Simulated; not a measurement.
## Run report: In, single-point calculation

- system: In (I4/mmm, 8 atoms in the cell)
- method: DFT PBE, scalar-relativistic, plane waves, PAW, no spin polarisation

The structure derives from an entry of the Crystallography Open Database. It belongs to a series of runs on one base structure; here: the host in the larger cell, on the changed cell's mesh. Figures and captions count atoms from 1; the log counts them from 0 in places.

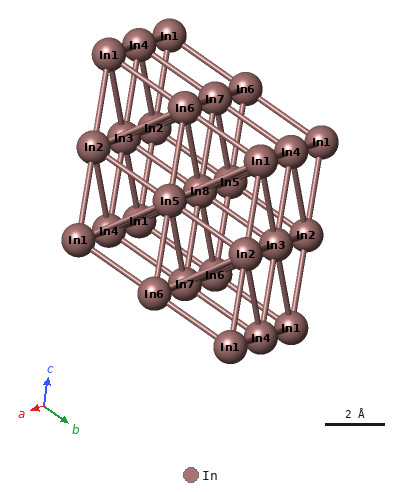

**Figure 1.** The structure (ball-and-stick view of the reduced cell, seen slightly off an axis; atoms are numbered from 1 in the order of the input).

**Key numbers**

| quantity | value |
| --- | --- |
| outcome | converged |
| space group (tolerance 0.01 Å) | I4/mmm (139) |
| electrons treated | 104 |
| free energy | −44782.7664 eV |
| Fermi energy | 9.589 eV |
| gap on the k-point mesh | none (metallic) |
| pressure | 0.16 GPa |
| largest force (length of the vector) | under 0.001 eV/Å |
| hardware | 2 threads of Arm Neoverse V2, 24 GiB of memory available, shared host |
| wall time | 9.7 s (CPU time 19 s) |
| peak memory | 0.68 GiB |

**Input**
```yaml
crystal:
  lattice:
    - [-3.2693577786, 3.2693577786, 5.1397179511]
    - [3.2693577786, -3.2693577786, 5.1397179511]
    - [3.2693577786, 3.2693577786, -5.1397179511]
  atoms:
    - { symbol: In, position: [0.0, 0.0, 0.0] }
    - { symbol: In, position: [0.0, 0.0, 0.5] }
    - { symbol: In, position: [0.0, 0.5, 0.0] }
    - { symbol: In, position: [0.0, 0.5, 0.5] }
    - { symbol: In, position: [0.5, 0.0, 0.0] }
    - { symbol: In, position: [0.5, 0.0, 0.5] }
    - { symbol: In, position: [0.5, 0.5, 0.0] }
    - { symbol: In, position: [0.5, 0.5, 0.5] }
basis:
  ecutwfc: 420
kpoints:
  mp_grid: { grid: [6, 6, 6] }
hamiltonian:
  xc: pbe
scf:
  occupations: { method: gaussian, width: 0.1 }
output:
  forces: true
  stress: true
  eigenvalues: true
```

Run as:
```bash
dft run input.yaml --threads 2 --pin off --max-ram 5120MiB --backend cpu --events-out ev --progress --plain --runs-dir out
```

**Output**
```
Engine: dft, aarch64-unknown-linux-gnu
Pseudopotentials: kind: paw
Pseudopotential: In, paw, valence charge 13, recommended cutoff 420 eV (normal), In.paw
Functional definition: PBE
  parameter kappa = 0.804
  parameter beta = 0.06672455060314922
  exchange = pbe_x(kappa = kappa, mu = beta*pi^2/3)
  correlation = pbe_c(beta = beta)
Crystal: 8 atoms, lattice volume = 219.748 Å³
Basis set: ecut = 420 eV, 4305 PW (Γ), exchange–correlation on 96×96×96 points (8 copies of the dense FFT grid, shifted against one another)
Bands: 63, of which v1, the nominal top of the filled ones, is band 52 counted from 1 (51 counted from 0)
Symmetry: 128 space group operations
Space group: I4/mmm (ITA 139), of the structure as read, at distance tolerance 6.0e-5 Å
k-points: 30 of 216
Non-local potential: In, projectors of the file, l = 0: 2, l = 1: 2, l = 2: 2, l = 3: 2
PAW form: soft (Blöchl's): semilocal exchange-correlation on the pseudo side does not see the compensation charge
PAW one-centre angular grid: In, 590 points (default); XC on 64 Gauss nodes
Initial density: superposition of atomic densities (neutral atoms: chi_scale 0, normalization atom), corrected by the library's trained network
Initial wavefunctions: pseudopotential atomic-orbital guess
Functional: x = pbe(κ = 0.804, μ = 0.2195149727645171), c = pbe(β = 0.06672455060314922)
SCF iter   1: F=—  HF=-44782.775023 eV  |F-HF|=—  |Δ(HF+E_count)|=         —  Δρ=1.19e-3  dr2=1.51e-3  ethr=1.77e-3  ⟨swp⟩=6.4  Hψ=7000  notcnv=0  defer=6
preconditioner: auto → Kerker (q_TF=auto, 2.408 Å⁻¹)  [metal: Δε(μ)=0.039 eV  Ē_g=14.585 eV  σ=0.100 eV  W_gap=0.22  n_scr=58 (ndim 8)  ℏωp=25.5 eV  f_vac=0.000  D(μ)=3.78/eV (n_scr^D=14)]
SCF iter   2: F=—  HF=-44782.766445 eV  |F-HF|=—  |Δ(HF+E_count)|=   8.58e-3  Δρ=4.50e-4  dr2=5.94e-4  ethr=1.45e-6  ⟨swp⟩=2.0  Hψ=3701  notcnv=0  defer=12
SCF iter   3: F=—  HF=-44782.766395 eV  |F-HF|=—  |Δ(HF+E_count)|=   5.01e-5  Δρ=2.88e-4  dr2=2.02e-4  ethr=5.71e-7  ⟨swp⟩=3.0  Hψ=3360  notcnv=0  defer=12
SCF iter   4: F=—  HF=-44782.766436 eV  |F-HF|=—  |Δ(HF+E_count)|=   4.10e-5  Δρ=1.43e-4  dr2=3.45e-5  ethr=1.94e-7  ⟨swp⟩=2.0  Hψ=3333  notcnv=0  defer=12
SCF iter   5: F=—  HF=-44782.766364 eV  |F-HF|=—  |Δ(HF+E_count)|=   7.21e-5  Δρ=5.06e-5  dr2=3.18e-6  ethr=3.31e-8  ⟨swp⟩=2.5  Hψ=3138  notcnv=0  defer=12
SCF iter   6: F=—  HF=-44782.766363 eV  |F-HF|=—  |Δ(HF+E_count)|=   7.59e-7  Δρ=8.83e-6  dr2=1.10e-7  ethr=3.06e-9  ⟨swp⟩=2.0  Hψ=2972  notcnv=0  defer=12
SCF iter   7: F=-44782.766363 eV  HF=-44782.766363 eV  |F-HF|=8.73e-11  |Δ(HF+E_count)|=   4.53e-8  Δρ=5.23e-7  dr2=4.95e-10  ethr=9.62e-11  ⟨swp⟩=9.3  Hψ=6890  notcnv=0
SCF 1 converged in 7 iterations: F = -44782.766363 eV  dr2 = 4.95e-10
  greatest PAW one-centre occupation: 0.982 electrons in one spin orbital (limit 2), on the In atom at site 7 (counted from 0), in its partial waves of l = 2
```

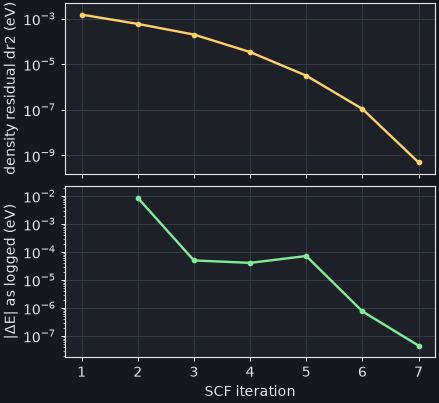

**Figure 2.** Convergence of the self-consistent field: density residual dr2 and size of the energy change against the SCF iteration. The residual falls at every step.

```
SCF converged after 7 iterations
Free energy (F): -44782.766363 eV
Harris-Foulkes:  -44782.766363 eV  (|F-HF|=8.73e-11)
Internal energy: -44782.747427 eV  (E = F + TS)
E sigma→0 (E₀):  -44782.756895 eV
Entropy (-TS):   -0.018936 eV (-2.367 meV/atom)
Fermi energy:    9.588628 eV
--- Per-component energies (eV) ---
  E_band       = -251.529081
  E_kinetic    = 1926.970432
  E_local      = -8840.962546  (includes V_loc(G=0)·N_el)
  E_nonlocal   = 2928.125256
  E_hartree    = 3460.934065
  E_xc         = -1726.707439
  E_vxc        = -797.942704  (∫ρ·V_xc dr)
  E_paw        = -33215.800432  (= ΣΔE_a)
  E_vpaw       = -2389.585894  (= ΣTr[D̂ρ^β])
  E_aug_tail   = 0.000206  (compensation charges beyond the density's cutoff)
  E_ewald      = -9315.306968
  E_smearing   = -0.018936  (= −TS)
  E_closure    = -0.000000  (closes the sum)
  Σ components = -44782.766363   (vs F -44782.766363, Δ=0.00e0)
--- Forces (eV/Å), atoms counted from 1 ---
  atom   1  In     0.00000000    -0.00000000    -0.00000000
  atom   2  In     0.00000000    -0.00000000    -0.00000000
  atom   3  In     0.00000000     0.00000000    -0.00000000
  atom   4  In     0.00000000    -0.00000000    -0.00000000
  atom   5  In     0.00000000     0.00000000     0.00000000
  atom   6  In     0.00000000     0.00000000     0.00000000
  atom   7  In     0.00000000     0.00000000     0.00000000
  atom   8  In     0.00000000     0.00000000     0.00000000
  max |Σ_I F_I| component: 1.06e-28 eV/Å
--- Stress (GPa, compression-positive) ---
        0.353544      -0.000000       0.000000
       -0.000000       0.353544      -0.000000
       -0.000000       0.000000      -0.219859
  P = ⅓ Tr σ = 0.1624 GPa (1.624 kbar)
--- Band table (eV; the first three rows and the last of 30) ---
  k-point 0: bands = ["-5.2292", "-5.1666", "-5.1666", "-5.1092", "-5.1092", "-5.1019", "-5.0936", "-5.0535", "-5.0535", "-5.0535", "-5.0535", "-5.0476", "-5.0476", "-5.0476", "-5.0476", "-4.9527", "-4.9527", "-4.9389", "-4.9389", "-4.9389", "-4.9389", "-4.9215", "-4.7894", "-4.7369", "-4.7369", "-4.7369", "-4.7369", "-4.7311", "-4.7311", "-4.7305", "-4.7305", "-4.7127", "-4.6935", "-4.6935", "-4.6908", "-4.6908", "-4.6908", "-4.6908", "-4.6162", "-4.6162", "0.3744", "5.3246", "5.3246", "5.3246", "5.3246", "6.2652", "6.4324", "6.4324", "6.4324", "6.4324", "6.9285", "7.8892", "7.8892", "8.0135", "8.0135", "12.8141", "12.8141", "13.4511", "13.4511", "14.4986", "14.4986", "16.2348", "16.2348"]
  k-point 1: bands = ["-5.1931", "-5.1523", "-5.1393", "-5.0866", "-5.0856", "-5.0801", "-5.0643", "-5.0386", "-5.0386", "-5.0386", "-5.0386", "-5.0280", "-5.0280", "-5.0280", "-5.0280", "-4.9671", "-4.9392", "-4.9381", "-4.9381", "-4.9381", "-4.9381", "-4.9125", "-4.8020", "-4.7526", "-4.7526", "-4.7526", "-4.7526", "-4.7470", "-4.7469", "-4.7422", "-4.7311", "-4.7304", "-4.7280", "-4.7123", "-4.7123", "-4.7123", "-4.7123", "-4.6960", "-4.6633", "-4.6512", "0.5834", "4.6617", "4.6617", "4.6617", "4.6617", "5.6670", "6.4135", "7.1789", "7.5135", "7.5135", "7.5135", "7.5135", "8.0420", "8.1478", "10.5604", "11.9343", "12.3096", "13.0797", "13.3678", "13.4858", "13.6934", "16.1006", "16.1006"]
  k-point 2: bands = ["-5.1133", "-5.0915", "-5.0620", "-5.0316", "-5.0281", "-5.0235", "-5.0081", "-5.0081", "-5.0081", "-5.0081", "-5.0064", "-4.9825", "-4.9814", "-4.9814", "-4.9814", "-4.9814", "-4.9225", "-4.9225", "-4.9225", "-4.9225", "-4.9021", "-4.9014", "-4.8269", "-4.8269", "-4.7937", "-4.7937", "-4.7937", "-4.7937", "-4.7905", "-4.7872", "-4.7867", "-4.7777", "-4.7723", "-4.7677", "-4.7677", "-4.7677", "-4.7677", "-4.7444", "-4.7212", "-4.7027", "1.2152", "3.7659", "4.0430", "4.0430", "4.0430", "4.0430", "6.8437", "7.9102", "7.9551", "8.9010", "9.3788", "9.3788", "9.3788", "9.3788", "10.5860", "11.0048", "11.6316", "12.0659", "13.3406", "13.8576", "14.1697", "14.1697", "14.1697"]
  k-point 29: bands = ["-5.1617", "-5.1617", "-5.0499", "-5.0499", "-5.0499", "-5.0499", "-5.0400", "-5.0400", "-5.0033", "-5.0033", "-4.9820", "-4.9820", "-4.9820", "-4.9820", "-4.9589", "-4.9589", "-4.9589", "-4.9589", "-4.8660", "-4.8660", "-4.8660", "-4.8660", "-4.8262", "-4.8262", "-4.8262", "-4.8262", "-4.8111", "-4.8111", "-4.8111", "-4.8111", "-4.7961", "-4.7961", "-4.7636", "-4.7636", "-4.7636", "-4.7636", "-4.7511", "-4.7511", "-4.6162", "-4.6162", "1.9177", "1.9177", "4.2036", "4.2036", "4.2036", "4.2036", "8.3434", "8.3434", "9.6054", "9.6054", "9.6054", "9.6054", "10.1532", "10.1532", "10.1532", "10.1532", "11.0781", "11.0781", "11.0781", "11.0781", "11.4643", "11.4643", "14.0450"]
```

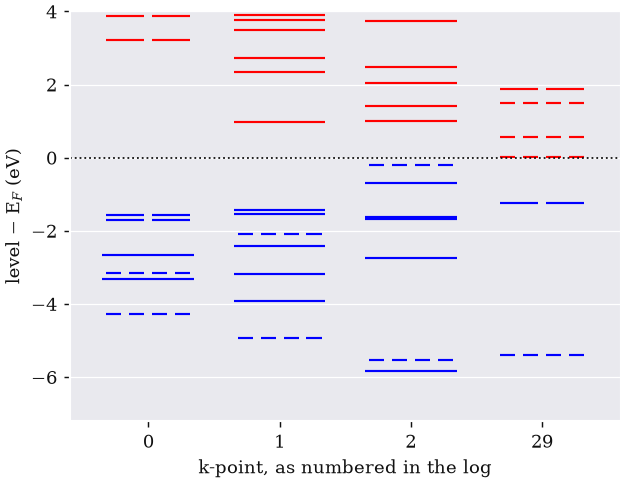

**Figure 3.** Kohn–Sham levels near the Fermi level (dotted) at the few k-points that the log prints; levels within 0.02 eV of each other stand side by side. The system is metallic on the full mesh.
